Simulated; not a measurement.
## A series of single points on CoCN

System: CoCN (R3m, 3 atoms in the cell).
Method: Kohn-Sham DFT of a periodic cell, PBE, all-electron LAPW, scalar-relativistic, spin-polarised.

The 7 runs differ only in the geometry, by an even scaling of the cell at fixed fractional positions. The structure derives from a Materials Project entry.

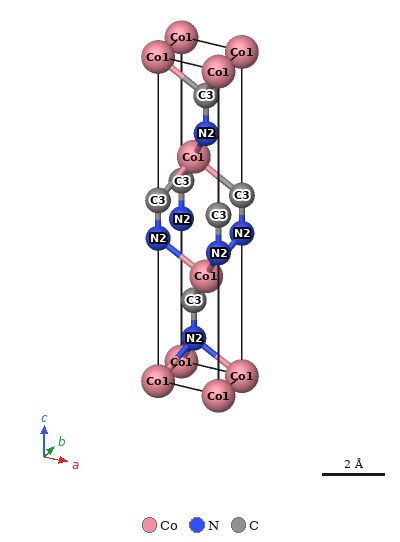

Figure 1. The structure of run 4 (ball-and-stick view of the cell 3 times as large as that of the calculation, set on its symmetry axes, seen slightly off an axis; atoms are numbered from 1 in the order of the input).

### Input of run 4
```yaml
crystal:
  lattice:
    - [1.40198823, 0.809438282, 3.6070378002]
    - [-1.40198823, 0.809438282, 3.6070378002]
    - [0.0, -1.618876564, 3.6070378002]
  atoms:
    - { symbol: Co, position: [0.002505, 0.002505, 0.002505], spin: 2.0 }
    - { symbol: "N", position: [0.561834, 0.561834, 0.561834] }
    - { symbol: C, position: [0.44487767, 0.44487767, 0.44487767] }
kpoints:
  mp_grid: { grid: [11, 11, 11] }
scf:
  occupations: { method: fermi_dirac, width: 0.05 }
hamiltonian:
  xc: pbe
  pseudopotentials: { kind: all_electron, lapw: { basis_error: 0.001 } }
magnetization:
  spin_polarized: true
output:
  forces: true
  stress: true
  eigenvalues: true
```

Command:
```bash
dft run input.yaml --threads 4 --pin off --max-ram 12288MiB --backend cpu --events-out ev --progress --plain --runs-dir out
```

Run 3 differs from it as follows:
```diff
-    - [1.40198823, 0.809438282, 3.6070378002]
-    - [-1.40198823, 0.809438282, 3.6070378002]
-    - [0.0, -1.618876564, 3.6070378002]
+    - [1.3925786295, 0.8040056466, 3.5828287634]
+    - [-1.3925786295, 0.8040056466, 3.5828287634]
+    - [0.0, -1.6080112932, 3.5828287634]
```

### Results, with one run withheld

| run | volume per atom (Å³) | free energy per atom, from the lowest run given (meV) | pressure (GPa) |
| --- | --- | --- | --- |
| 1 | 7.695 | 25.30 | 18.71 |
| 2 | 7.859 | 10.00 | 11.37 |
| 3 | 8.023 | ? | ? |
| 4 | 8.187 | 0.00 | −1.14 |
| 5 | 8.350 | 3.94 | −6.46 |
| 6 | 8.514 | 13.02 | −11.24 |
| 7 | 8.678 | 26.73 | −15.52 |

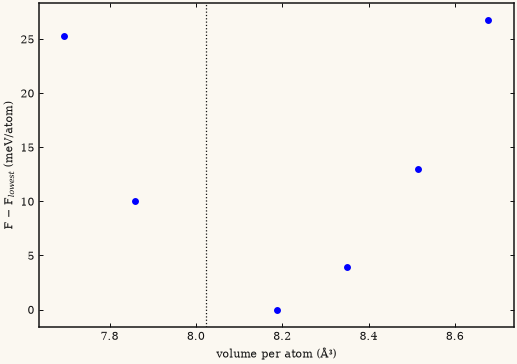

Figure 2. Free energy per atom of the runs given; the dotted line marks run 3.

What should run 3 give?

A cubic polynomial in V^(−2/3) (the Birch–Murnaghan form), fitted to the 6 runs given, misses them by at most 0.02 meV per atom. With x = V^(−2/3) − 0.24589 Å⁻², it reads F = 0.14288 − 515.1 x + 2.6708e+05 x² + 1.9261e+05 x³ (meV per atom). At run 3 it gives 1.80 meV per atom, and the run itself gives 1.80. The slope of the fit gives a pressure −dF/dV of 4.76 GPa there, and the run prints 4.78 GPa. The fit has its minimum at 8.153 Å³ per atom, where V d²F/dV² gives 285 GPa. Cell shape and fractional positions are held, so this is the stiffness under even scaling; the relaxed bulk modulus wasn't computed.

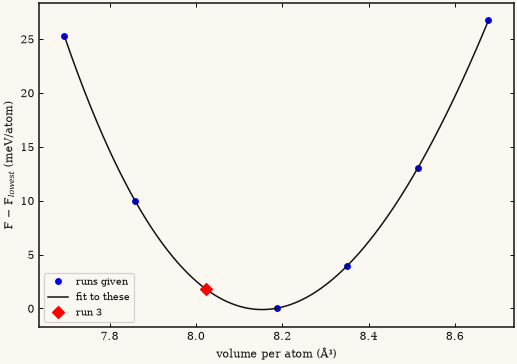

Figure 3. The fit and the withheld run.

### Output, shortened to warnings, some set-up lines, iterations and results (run 3)
```
WARN: the starting moments were not kept: the SCF closed with an absolute magnetisation of 9.1e-7 μB, where they sum to 2 μB in size (1 site). That is at most 0.1 of that sum. Measured as dr2_m measures the in/out step, that magnetisation stands 2.6e-13 eV from none, at or under the dr2_threshold of 1.0e-7 eV: it is no larger than a step whose dr2_m would equal this threshold. The system may hold …
Basis set: ecut = 712.064536577217 eV, 1023 PW (Γ), FFT grids on a1−a3, a2−a3, a3, exchange–correlation at level 2
Symmetry: 6 space group operations
k-points: 146 of 1331 (time reversal used)
Initial density: superposition of atomic densities (chi_scale 0.1, normalization cell, long waves kept (reshape's long-wave potential 0.02 eV rms))
[...]
SCF iter   1: F=—  HF=-40443.900104 eV  |F-HF|=—  |Δ(HF+E_count)|=         —  Δρ=7.00e-2 (↑7.00e-2 ↓5.35e-2)  dr2=2.55e0  dr2_m=1.99e-1  M=1.376 μB ∫|m|=1.437 μB  β_m=0.30  …
SCF iter   2: F=—  HF=-40443.786021 eV  |F-HF|=—  |Δ(HF+E_count)|=   1.14e-1  Δρ=7.62e-2 (↑7.20e-2 ↓7.62e-2)  dr2=8.48e-1  dr2_m=9.64e-1  M=0.485 μB ∫|m|=0.576 μB  β_m=0.65  …
SCF iter   3: F=—  HF=-40443.590688 eV  |F-HF|=—  |Δ(HF+E_count)|=   1.95e-1  Δρ=5.71e-2 (↑4.82e-2 ↓5.71e-2)  dr2=2.63e-1  dr2_m=5.49e-1  M=0.172 μB ∫|m|=0.264 μB  β_m=0.72  …
SCF iter   4: F=—  HF=-40443.509072 eV  |F-HF|=—  |Δ(HF+E_count)|=   8.16e-2  Δρ=3.29e-2 (↑1.51e-2 ↓3.29e-2)  dr2=1.54e-1  dr2_m=1.16e-1  M=0.052 μB ∫|m|=0.110 μB  β_m=0.65  …
SCF iter   5: F=—  HF=-40443.481183 eV  |F-HF|=—  |Δ(HF+E_count)|=   2.79e-2  Δρ=1.78e-2 (↑1.38e-2 ↓1.78e-2)  dr2=2.72e-2  dr2_m=5.24e-2  M=0.038 μB ∫|m|=0.084 μB  β_m=0.67  …
[... 5 lines ...]
SCF iter  11: F=—  HF=-40443.471655 eV  |F-HF|=—  |Δ(HF+E_count)|=   8.64e-8  Δρ=9.28e-6 (↑7.28e-6 ↓9.28e-6)  dr2=7.91e-8  dr2_m=1.08e-9  M=0.000 μB ∫|m|=0.000 μB  β_m=0.90  …
SCF iter  12: F=—  HF=-40443.471655 eV  |F-HF|=—  |Δ(HF+E_count)|=   2.78e-9  Δρ=2.18e-6 (↑2.18e-6 ↓1.96e-6)  dr2=2.75e-9  dr2_m=2.87e-10  M=-0.000 μB ∫|m|=0.000 μB  β_m=0.95 …
SCF iter  13: F=—  HF=-40443.471655 eV  |F-HF|=—  |Δ(HF+E_count)|=   1.75e-9  Δρ=4.93e-7 (↑4.19e-7 ↓4.93e-7)  dr2=1.33e-10  dr2_m=1.69e-11  M=-0.000 μB ∫|m|=0.000 μB  …
SCF iter  14: F=-40443.471655 eV  HF=-40443.471655 eV  |F-HF|=1.29e-9  |Δ(HF+E_count)|=  1.96e-10  Δρ=7.10e-7 (↑7.10e-7 ↓6.86e-7)  dr2=5.92e-10  dr2_m=5.92e-13  M=-0.000 μB …
SCF 1 converged in 14 iterations: F = -40443.471655 eV  dr2 = 5.92e-10
WARN: the starting moments were not kept: the SCF closed with an absolute magnetisation of 9.1e-7 μB, where they sum to 2 μB in size (1 site). That is at most 0.1 of that sum. Measured as dr2_m measures the in/out step, that magnetisation stands 2.6e-13 eV from none, at or under the dr2_threshold …
SCF converged after 14 iterations
Magnetization: -0.0000 μB (19.0000 up, 19.0000 down)
Absolute magnetization: 0.0000 μB (∫|ρ↑−ρ↓|)
Spin contamination: 0.0000 ħ² per cell (⟨S²⟩ above its minimum at these occupations)
Per-site moments (μB) at R_I (Å): [(-1.3713607849297205e-7, 0.8554618180464245), (-2.3828937267822425e-7, 0.6459847798742344), (1.8367346910075355e-7, 0.6111187109505697)]
Free energy (F): -40443.471655 eV
Harris-Foulkes:  -40443.471655 eV  (|F-HF|=1.29e-9)
Internal energy: -40443.464051 eV  (E = F + TS)
E sigma→0 (E₀):  -40443.467853 eV
Entropy (-TS):   -0.007604 eV (-2.535 meV/atom)
Fermi energy:    14.402579 eV
--- Per-component energies (eV) ---
  E_band       = -7746.591681
  E_kinetic    = 41001.926481
  E_xc         = -1958.412819
  E_electrostatic = -79486.977713  (all electrons and nuclei)
  E_smearing   = -0.007604  (= −TS)
  E_closure    = 0.000000  (closes the sum)
  E_atoms      = -40418.664601  (free atoms, spherical and without spin; not in F)
[...]
```

Warnings of the run: some starting moments were not kept.

Run times: 7 timed runs behind this (PBE single point; inputs of 3 atoms) took 85 s to 1.7 min of wall time each (median 92 s), on 4 threads of Arm Neoverse V1. The hosts were shared, and the program was a development build.
